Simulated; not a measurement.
## Run report: Cu6O7, single-point calculation (part 1 of 3)

The run: single-point calculation of Cu6O7 (slab, 13 atoms in the cell). Method and program: DFT, PBE, plane waves, PAW, no spin polarisation.

The structure derives from a Materials Project entry.

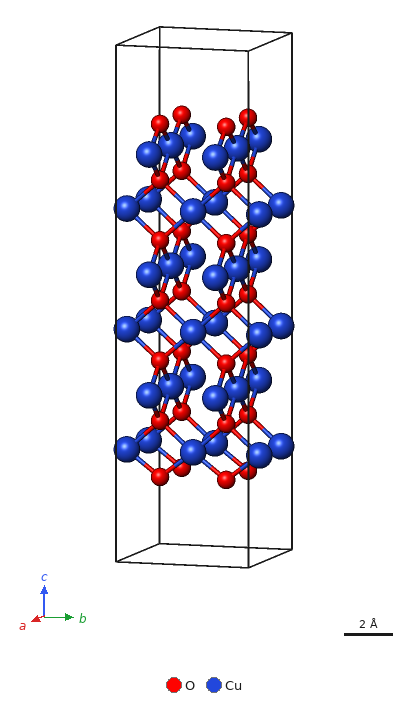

**Figure 1.** The structure as given in the input (ball-and-stick view of the 2 × 2 repeat of the cell, with the vacuum cut short, seen slightly off an axis). An atom can appear more than once, as a periodic image. Near neighbours in the periodic cell (some may lie outside the picture): O has 2 Cu at 1.85 Å; Cu has 4 O at 1.85 to 1.96 Å; O has 4 Cu at 1.95 to 1.96 Å.

### Key numbers

- outcome: converged
- electrons treated: 156
- free energy: −43711.0300 eV
- Fermi energy: 1.642 eV
- gap on the k-point mesh: none (metallic)
- largest force (length of the vector): 0.014 eV/Å
- hardware: 2 threads of Intel Xeon @ 2.60GHz (Ice Lake), 24 GiB of memory available, shared host
- wall time: 4.6 min (CPU time 9.1 min)
- peak memory: 1.3 GiB

Settings chosen away from the usual ones: scf.occupations.width removed; scf.occupations.method set to tetrahedron (from gaussian); scf.eigensolver.kind set to davidson; basis.precision set to f64. Warnings of the run: forces and stress from tetrahedron occupations may miss the slope of the energy. The run has no spin polarisation, so a magnetic state may lie lower.

### Input
```yaml
crystal:
  lattice:
    - [2.9487032672, 0.0, 0.0]
    - [-0.0081921896, 2.9486918873, 0.0]
    - [0.0, 0.0, 30.4537863302]
  atoms:
    - { symbol: O, position: [0.5, 0.5, 0.2522861176] }
    - { symbol: Cu, position: [0.5, 0.0, 0.2887775499] }
    - { symbol: O, position: [0.5, 0.5, 0.3309027423] }
    - { symbol: Cu, position: [0.0, 0.5, 0.373107792] }
    - { symbol: O, position: [0.5, 0.5, 0.4155197051] }
    - { symbol: Cu, position: [0.5, 0.0, 0.4575552475] }
    - { symbol: O, position: [0.5, 0.5, 0.4999999931] }
    - { symbol: Cu, position: [0.0, 0.5, 0.5424447374] }
    - { symbol: O, position: [0.5, 0.5, 0.5844802882] }
    - { symbol: Cu, position: [0.5, 0.0, 0.6268922078] }
    - { symbol: O, position: [0.5, 0.5, 0.6690972637] }
    - { symbol: Cu, position: [0.0, 0.5, 0.7112224619] }
    - { symbol: O, position: [0.5, 0.5, 0.7477138934] }
basis:
  ecutwfc: 420
  precision: f64
kpoints:
  mp_grid: { grid: [12, 12, 1] }
hamiltonian:
  xc: pbe
scf:
  occupations: { method: tetrahedron }
  eigensolver: { kind: davidson }
output:
  forces: true
  eigenvalues: true
efield:
  axis: 3
  dipole_correction: true
  ramp_width: 0.04
```

Run as:
```bash
dft run input.yaml --threads 2 --pin off --max-ram 5120MiB --backend cpu --events-out ev --progress --plain --runs-dir out
```

### Log
```
Warning: output.forces, output.stress, relax.cell or npt_langevin: where a Kohn–Sham band that disperses or a degenerate level is filled in part under the method tetrahedron, the forces or the stress that this run publishes need not agree with its energy (scf.occupations.method in the input reference, under Limitations); prefer a smearing scheme for the forces or the stress
Engine: dft, x86_64-unknown-linux-gnu
Pseudopotentials: kind: paw
Pseudopotential: O, paw, valence charge 6, recommended cutoff 420 eV (normal), O.paw
Pseudopotential: Cu, paw, valence charge 19, recommended cutoff 420 eV (normal), Cu.paw
Functional definition: PBE
  parameter kappa = 0.804
  parameter beta = 0.06672455060314922
  exchange = pbe_x(kappa = kappa, mu = beta*pi^2/3)
  correlation = pbe_c(beta = beta)
davidson cushion auto → on  (no smearing: the cushion is to keep the highest requested band from converging to the state above it; pin scf.eigensolver.cushion to override)
Crystal: 13 atoms, lattice volume = 264.790 Å³
Basis set: ecut = 420 eV, 5049 PW (Γ), exchange–correlation on 40×40×432 points (8 copies of the dense FFT grid, shifted against one another)
Bands: 94, of which v1, the nominal top of the filled ones, is band 78 counted from 1 (77 counted from 0)
Symmetry: 2 space group operations
k-points: 74 of 144
Non-local potential: O, projectors of the file, l = 0: 2, l = 1: 2, l = 2: 1
Non-local potential: Cu, projectors of the file, l = 0: 3, l = 1: 2, l = 2: 3, l = 3: 1
PAW form: soft (Blöchl's): semilocal exchange-correlation on the pseudo side does not see the compensation charge
PAW one-centre angular grid: O, 110 points (default); XC on 64 Gauss nodes
PAW one-centre angular grid: Cu, 590 points (default); XC on 64 Gauss nodes
Initial density: superposition of atomic densities (neutral atoms: chi_scale 0, normalization atom), corrected by the library's trained network
Initial wavefunctions: pseudopotential atomic-orbital guess
Functional: x = pbe(κ = 0.804, μ = 0.2195149727645171), c = pbe(β = 0.06672455060314922)
```
